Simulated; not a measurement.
# Geometry relaxation, with input and output: HCl

- system: HCl
- method: RKS PBE0-D4/def2-TZVP

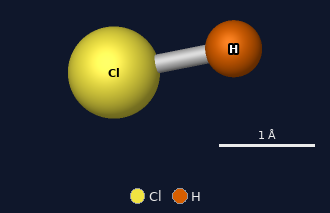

Fig. 1: The input geometry (ball-and-stick view, seen at an oblique angle).

## Input file
```yaml
crystal:
  periodic: [false, false, false]
  atoms:
    - {symbol: Cl, position_ang: [-0.028011, -0.703855, -2.777631]}
    - {symbol: H, position_ang: [0.616534, -0.396697, -1.676622]}
basis:
  gaussian: {orbitals: def2-TZVP}
hamiltonian: {xc: pbe0, dispersion: d4}
relax: {f_tol: 0.005, max_steps: 200}
```

Run on 4 threads of Arm Neoverse V1, 23 GiB of memory available, shared host.

Run as:
```bash
dft run in.yaml --threads 4 --pin off --events-out ev --progress --plain --max-ram 9574MiB
```

## Output
```
Functional definition: PBE0
  name "PBE0"
  cite "Adamo & Barone, J. Chem. Phys. 110, 6158 (1999) doi:10.1063/1.478522"
  cite "Perdew, Burke & Ernzerhof, Phys. Rev. Lett. 77, 3865 (1996) doi:10.1103/PhysRevLett.77.3865"
  parent pbe
  parameter a = 0.25
  parameter kappa = 0.804
  parameter beta = 0.06672455060314922
  exchange = (1 - a)*pbe_x(kappa = kappa, mu = beta*pi^2/3) + a*exact_x
  correlation = pbe_c(beta = beta)
312 factors; their error is unknown
mean field evaluation 1: about -12535.0378 eV, gradient 9.4e0 eV
mean field evaluation 2: about -12535.1108 eV, gradient 8.9e0 eV
mean field evaluation 4: about -12535.2607 eV, gradient 2.4e-1 eV
mean field evaluation 8: about -12535.2994 eV, gradient 6.4e-4 eV
mean field -12535.29944634 eV, -460.6637579218 hartree, gradient 4.3e-5 eV, S^2 0.000000; 0 other end points of the search recorded, 0 dependent functions left out
the calculation of the forces begins
reference -12535.29946186 eV, -460.6637584923 hartree; 9, 9 occupied and 34, 34 virtual orbitals, 312 factors
relax step   1: F+E_penalty+E_count = -12535.30404987 eV  Δ(F+E_penalty+E_count) = +0.000e0 eV  max|allowed force component| = 8.285e-1 eV/Å  Δτ_max = 0.0000 Å  (20 SCF iters, accepted)
these checks for a lower state are left out or cut short: starts, cluster_reference, orbital_swaps, neighbouring_geometries, increment
312 factors; their error is unknown
mean field evaluation 16: about -12535.3138 eV, gradient 8.9e-6 eV
mean field -12535.31379512 eV, -460.6642852298 hartree, gradient 9.3e-6 eV, S^2 0.000000; 0 other end points of the search recorded, 0 dependent functions left out
the calculation of the forces begins
reference -12535.31381053 eV, -460.6642857962 hartree; 9, 9 occupied and 34, 34 virtual orbitals, 312 factors
relax step   2: F+E_penalty+E_count = -12535.31838318 eV  Δ(F+E_penalty+E_count) = -1.433e-2 eV  max|allowed force component| = 3.397e-1 eV/Å  Δτ_max = 0.0102 Å  (25 SCF iters, accepted)
these checks for a lower state are left out or cut short: starts, cluster_reference, orbital_swaps, neighbouring_geometries, increment
312 factors; their error is unknown
mean field -12535.31645077 eV, -460.6643828232 hartree, gradient 9.9e-6 eV, S^2 0.000000; 0 other end points of the search recorded, 0 dependent functions left out
the calculation of the forces begins
reference -12535.31646611 eV, -460.6643833870 hartree; 9, 9 occupied and 34, 34 virtual orbitals, 312 factors
relax step   3: F+E_penalty+E_count = -12535.32102812 eV  Δ(F+E_penalty+E_count) = -2.645e-3 eV  max|allowed force component| = 1.936e-2 eV/Å  Δτ_max = 0.0068 Å  (25 SCF iters, accepted)
these checks for a lower state are left out or cut short: starts, cluster_reference, orbital_swaps, neighbouring_geometries, increment
312 factors; their error is unknown
mean field evaluation 32: about -12535.3165 eV, gradient 4.8e-5 eV
mean field -12535.31645832 eV, -460.6643831004 hartree, gradient 4.8e-5 eV, S^2 0.000000; 0 other end points of the search recorded, 0 dependent functions left out
the calculation of the forces begins
reference -12535.31647366 eV, -460.6643836643 hartree; 9, 9 occupied and 34, 34 virtual orbitals, 312 factors
relax step   4: F+E_penalty+E_count = -12535.32103627 eV  Δ(F+E_penalty+E_count) = -8.151e-6 eV  max|allowed force component| = 1.472e-3 eV/Å  Δτ_max = 0.0004 Å  (16 SCF iters, accepted)
```

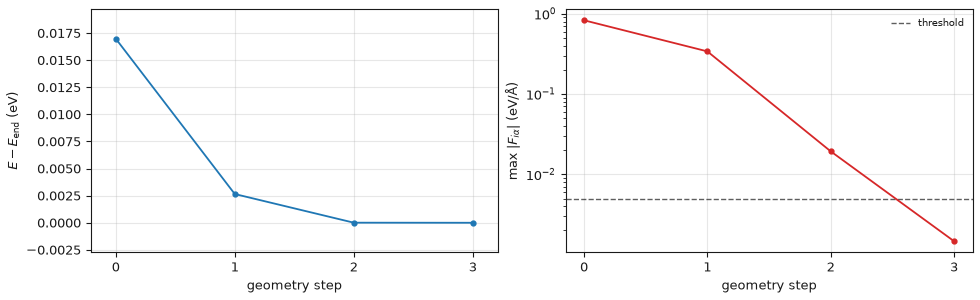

Fig. 2: Progress of the relaxation, step by step (the first geometry is step 0 here and step 1 in the log).

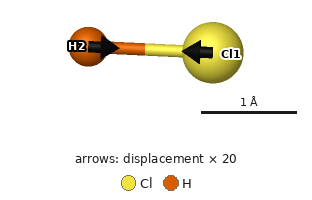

Fig. 3: The starting structure with the displacements as black arrows, magnified 20 times (ball-and-stick view, seen at a tilt). The two geometries are laid on each other by the best rigid fit. Over 3 geometry steps the energy falls by 0.017 eV. The largest force component goes from 0.83 to 0.0015 eV/Å. The largest moves after the best rigid fit, 0.017 Å, are those of Cl1 and H2. By element the largest moves are H 0.017 Å, Cl 0.017 Å. Distances before and after: Cl1–H2 1.312 → 1.279 Å. (Atoms are counted from 1 in the order of the input.)

```
312 factors; their error is unknown
mean field -12535.31645832 eV, -460.6643831004 hartree, gradient 4.8e-5 eV, S^2 0.000000; 1 other end points of the search recorded, 0 dependent functions left out
the calculation of the forces begins
reference -12535.31647366 eV, -460.6643836643 hartree; 9, 9 occupied and 34, 34 virtual orbitals, 312 factors
Total energy: -12535.32105161 eV, -460.6645519010 hartree
Atom 0 at    -0.019826    -0.699954    -2.763649 Å, force     0.000862     0.000411     0.001472 eV/Å
Atom 1 at     0.608349    -0.400598    -1.690604 Å, force    -0.000862    -0.000411    -0.001472 eV/Å
Dipole moment:     0.128995     0.061473     0.220349 e Å
```

## Trajectory as extended XYZ (Å, eV, eV/Å), 4 frames, from step=1 to step=4
```
2
Properties=species:S:1:pos:R:3:forces:R:3 step=1 energy=-12535.30405
Cl   -0.0280   -0.7039   -2.7776    0.4850   0.2311   0.8285
H     0.6165   -0.3967   -1.6766   -0.4850  -0.2311  -0.8285
2
Properties=species:S:1:pos:R:3:forces:R:3 step=2 energy=-12535.31838
Cl   -0.0230   -0.7015   -2.7691    0.1988   0.0948   0.3397
H     0.6115   -0.3991   -1.6852   -0.1988  -0.0948  -0.3397
2
Properties=species:S:1:pos:R:3:forces:R:3 step=3 energy=-12535.32103
Cl   -0.0196   -0.6999   -2.7633   -0.0113  -0.0054  -0.0194
H     0.6082   -0.4007   -1.6909    0.0113   0.0054   0.0194
2
Properties=species:S:1:pos:R:3:forces:R:3 step=4 energy=-12535.32104
Cl   -0.0198   -0.7000   -2.7636    0.0009   0.0004   0.0015
H     0.6083   -0.4006   -1.6906   -0.0009  -0.0004  -0.0015
```

## Results in brief

| quantity | value |
| --- | --- |
| outcome | converged |
| total energy | −12535.3211 eV |
| mean-field energy | −12535.3165 eV |
| dispersion energy | −0.0046 eV |
| SCF solution under orbital rotations | stable |
| largest force (length of the vector) at the end | 0.002 eV/Å |
| dipole moment | 1.26 D |
| wall time | 0.65 s (CPU time 1.7 s) |
| peak memory | 0.44 GiB |
